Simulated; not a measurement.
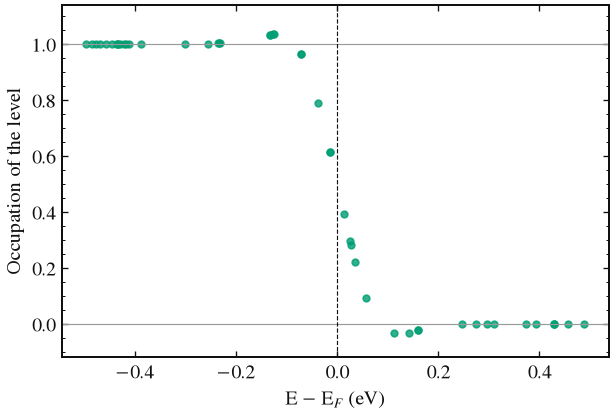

Occupations of the one-electron levels of the k mesh against their energy, from a run on AlOs, space group Pm-3m (No. 221), 2 atoms in the cell, with the program.

**Name the smearing function and its width.**

Methfessel-Paxton smearing with a width of 0.1 eV. The occupations overshoot on both sides, up to 1.035 below the Fermi level and down to −0.033 above it; for the first-order scheme these extremes (±0.035) lie 1.22 widths, here 0.12 eV, from the Fermi level.

Cost: the run behind this (2 atoms in its input) needed 0.33 s of wall time on one thread of AMD EPYC 9R45 (Zen 5). The host was shared, so the time is rough. The program was a development build.
